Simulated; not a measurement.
# CH₉NSiSn: single points with varied inputs, part 2 of 2

Gaussian basis; the settings change from run to run.

## (9) RPBE/def2-SVP

This run has unrestricted orbitals, atoms shaken by 0.08 Å, finite nuclei, D3(BJ) dispersion, the search for lower states set to light.

File in.yaml:

```yaml
crystal:
  periodic: [false, false, false]
  atoms:
    - {symbol: N, position_ang: [1.251312, 1.198811, -0.016728]}
    - {symbol: C, position_ang: [0.375723, -0.000769, 0.597932]}
    - {symbol: Si, position_ang: [-1.367868, 0.620976, 0.648235]}
    - {symbol: Sn, position_ang: [0.744872, -1.655110, -0.808704]}
    - {symbol: H, position_ang: [1.196806, 2.032811, 0.612049]}
    - {symbol: H, position_ang: [0.874221, 1.709695, -0.976033]}
    - {symbol: H, position_ang: [0.813673, -0.188814, 1.490056]}
    - {symbol: H, position_ang: [-2.313898, -0.468810, 1.186662]}
    - {symbol: H, position_ang: [-1.639363, 1.750015, 1.418608]}
    - {symbol: H, position_ang: [-2.132393, 0.821329, -0.581072]}
    - {symbol: H, position_ang: [0.699328, -1.114407, -2.452404]}
    - {symbol: H, position_ang: [-0.417878, -2.740566, -0.586361]}
    - {symbol: H, position_ang: [2.393114, -2.219687, -0.556496]}
basis:
  gaussian: {orbitals: def2-SVP, nuclear_model: gaussian}
magnetization: {spin_polarized: true, initial_magnetization: 0}
hamiltonian: {xc: {name: RPBE}, dispersion: d3bj}
scf: {lower_state_search: light}
```

Launch:

```console
$ dft run in.yaml --threads 4 --pin off --events-out ev --progress --plain --max-ram 10444MiB
```

The program printed:

```text
Functional definition: RPBE
  name "RPBE"
  cite "Hammer, Hansen & Nørskov, Phys. Rev. B 59, 7413 (1999) doi:10.1103/PhysRevB.59.7413"
  cite "Perdew, Burke & Ernzerhof, Phys. Rev. Lett. 77, 3865 (1996) doi:10.1103/PhysRevLett.77.3865"
  parameter kappa = 0.804
  parameter beta = 0.06672455060314922
  exchange = rpbe_x(kappa = kappa, mu = beta*pi^2/3)
  correlation = pbe_c(beta = beta)
1339 factors; their error is unknown
mean field evaluation 1: about -16368.4383 eV, gradient 4.0e1 eV
mean field evaluation 2: about -16334.4980 eV, gradient 8.6e1 eV
mean field evaluation 4: about -16376.3230 eV, gradient 9.0e0 eV
mean field evaluation 8: about -16376.6949 eV, gradient 1.1e-1 eV
mean field evaluation 16: about -16376.6292 eV, gradient 1.8e-4 eV
mean field -16376.62922020 eV, -601.8300233643 hartree, gradient 1.7e-5 eV, S^2 0.000000; 0 other end points of the search recorded, 0 dependent functions left out
reference -16376.62926774 eV, -601.8300251113 hartree; 29, 29 occupied and 88, 88 virtual orbitals, 1339 factors
Total energy: -16378.33835887 eV, -601.8928330520 hartree
```

Run time: 1.9 s. Hardware: 4 threads of Arm Neoverse V2, shared host.

⟨S²⟩ 0.000.

## (10) wB97X/def2-TZVPP

Options: charge +1, multiplicity 2, atoms shaken by 0.03 Å.

File in.yaml:

```yaml
crystal:
  periodic: [false, false, false]
  atoms:
    - {symbol: N, position_ang: [1.124234, 1.293728, -0.086963]}
    - {symbol: C, position_ang: [0.310150, 0.163683, 0.478689]}
    - {symbol: Si, position_ang: [-1.530512, 0.482862, 0.644566]}
    - {symbol: Sn, position_ang: [0.712950, -1.565492, -0.777364]}
    - {symbol: H, position_ang: [1.075699, 2.119152, 0.580244]}
    - {symbol: H, position_ang: [0.813251, 1.561016, -0.968469]}
    - {symbol: H, position_ang: [0.682203, -0.162088, 1.484622]}
    - {symbol: H, position_ang: [-2.277445, -0.521635, 1.215805]}
    - {symbol: H, position_ang: [-1.631334, 1.798530, 1.428387]}
    - {symbol: H, position_ang: [-2.069658, 0.811083, -0.749360]}
    - {symbol: H, position_ang: [0.645224, -1.034829, -2.419067]}
    - {symbol: H, position_ang: [-0.372162, -2.817566, -0.498705]}
    - {symbol: H, position_ang: [2.284899, -2.116271, -0.492517]}
basis:
  gaussian: {orbitals: def2-TZVPP}
total_charge: 1
magnetization: {spin_polarized: true, initial_magnetization: 1}
hamiltonian: {xc: {name: wB97X}}
output: {forces: true}
```

The command is unchanged.

The program printed:

```text
Functional definition: wB97X
  name "wB97X"
  cite "Chai & Head-Gordon, J. Chem. Phys. 128, 084106 (2008) doi:10.1063/1.2834918"
  cite "Becke, J. Chem. Phys. 107, 8554 (1997) doi:10.1063/1.475007"
  parameter omega = 0.3/bohr
  parameter cx = 0.157706
  parameter cx1 = 0.726479
  parameter cx2 = 1.04760
  parameter cx3 = -5.70635
  parameter cx4 = 13.2794
  parameter css1 = -4.33879
  parameter css2 = 18.2308
  parameter css3 = -31.7430
  parameter css4 = 17.2901
  parameter cos1 = 2.37031
  parameter cos2 = -11.3995
  parameter cos3 = 6.58405
  parameter cos4 = -3.78132
  # The coefficients of nought are those of the uniform gas.
  exchange = spin_sum(e_x_unif_sr(omega)*poly(b97_u_x, 1 - cx, cx1, cx2, cx3, cx4)) + cx*exact_x_sr(omega)
      + exact_x_lr(omega)
  correlation = spin_sum(e_c_pw_same_spin*poly(b97_u_same, 1, css1, css2, css3, css4))
      + integral(e_c_pw_opposite_spin*poly(b97_u_opposite, 1, cos1, cos2, cos3, cos4))
1589 factors; their error is unknown
393 factors; integrals over basis functions are off by at most 1.1e-5 eV
mean field evaluation 1: about -16360.5395 eV, gradient 5.0e1 eV
mean field evaluation 2: about -16351.0057 eV, gradient 6.8e1 eV
mean field evaluation 4: about -16374.0540 eV, gradient 6.0e0 eV
mean field evaluation 8: about -16374.4576 eV, gradient 2.3e-1 eV
mean field evaluation 16: about -16374.4946 eV, gradient 1.3e-2 eV
mean field -16374.49463543 eV, -601.7515788209 hartree, gradient 3.8e-5 eV, S^2 0.755970; 0 other end points of the search recorded, 0 dependent functions left out
the calculation of the forces begins
reference -16374.49458936 eV, -601.7515771280 hartree; 29, 28 occupied and 251, 252 virtual orbitals, 1589 factors
Total energy: -16374.49458936 eV, -601.7515771280 hartree
Atom 0 at     1.124234     1.293728    -0.086963 Å, force    -3.171511    -1.490698     4.979682 eV/Å
Atom 1 at     0.310150     0.163683     0.478689 Å, force     3.541787     1.577336    -0.029696 eV/Å
Atom 2 at    -1.530512     0.482862     0.644566 Å, force    -1.050817     3.570675    -1.892163 eV/Å
Atom 3 at     0.712950    -1.565492    -0.777364 Å, force     0.397334    -1.277522    -1.761619 eV/Å
Atom 4 at     1.075699     2.119152     0.580244 Å, force     1.194654    -1.220592    -0.974734 eV/Å
Atom 5 at     0.813251     1.561016    -0.968469 Å, force    -0.420722     0.537457    -2.222228 eV/Å
Atom 6 at     0.682203    -0.162088     1.484622 Å, force    -0.085194     0.950657    -0.597776 eV/Å
Atom 7 at    -2.277445    -0.521635     1.215805 Å, force    -0.723172    -1.932912     1.028084 eV/Å
Atom 8 at    -1.631334     1.798530     1.428387 Å, force     0.272692    -0.884900    -0.282709 eV/Å
Atom 9 at    -2.069658     0.811083    -0.749360 Å, force     0.435476    -0.330183     0.695497 eV/Å
Atom 10 at     0.645224    -1.034829    -2.419067 Å, force    -0.138475     0.139455     0.488210 eV/Å
Atom 11 at    -0.372162    -2.817566    -0.498705 Å, force    -0.329673     0.109084     0.247565 eV/Å
Atom 12 at     2.284899    -2.116271    -0.492517 Å, force     0.077621     0.252143     0.321886 eV/Å
Dipole moment:    -0.054630     0.965567     0.459102 e Å
```

It took 24 s on 4 threads of Arm Neoverse V2, shared host; peak memory 1.5 GiB.

Largest force 6.089 eV/Å, ⟨S²⟩ 0.756.

## (11) All runs side by side

```
                 level  charge  multiplicity  geometry  functions  energy (eV)   time
         revPBE/STO-3G       0             3   relaxed         55  -172732.108  2.2 s
B2GP-PLYP/ANO-RCC-VTZP       1             2    scaled        288  -178599.816   59 s
    PBEsol/def2-mTZVPP       0             1   relaxed        151   -16342.381  1.7 s
    r2SCAN/def2-mTZVPP       0             1   relaxed        151   -16382.484  2.5 s
      r2SCAN0/def2-SVP       0             1   relaxed        117   -16375.634  1.6 s
    SVWN5/ANO-RCC-VTZP       0             1   relaxed        288  -178421.827   10 s
       CCSD/def2-mTZVP       0             1   relaxed        123   -16337.510    6 s
         RPBE/def2-SVP       0             1    shaken        117   -16378.338  1.9 s
      wB97X/def2-TZVPP       1             2    shaken        280   -16374.495   24 s
```

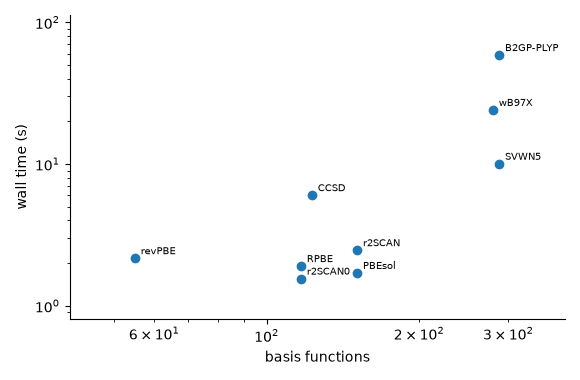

Wall time against the number of basis functions (shared host).

## (12) Outcome

This closing draws on all 2 parts.

```
                                         quantity                         value
                                             runs                             9
                                         quickest       r2SCAN0/def2-SVP, 1.6 s
                                          slowest  B2GP-PLYP/ANO-RCC-VTZP, 59 s
spread of total energies, same state and geometry                   162084.3 eV
                  dipole, same state and geometry                0.78 to 0.87 D
```

**Reading.** B2GP-PLYP/ANO-RCC-VTZP took 38 times as long as r2SCAN0/def2-SVP. The jobs differ in tasks and options as well as level. The totals spread over 162084 eV; they can't be compared across methods or bases. Some of these runs are scalar-relativistic and others not, which shifts the totals of all-electron atoms past neon by several eV an atom and more; core potentials, where a basis has them, take the core out of the total altogether. At the PBE0-D4/def2-TZVP geometry and in the same state, the sound runs without point charges leave forces up to 0.75 eV/Å (SVWN5/ANO-RCC-VTZP). At that geometry and state the dipole changes by 11 % between the lowest and highest value.
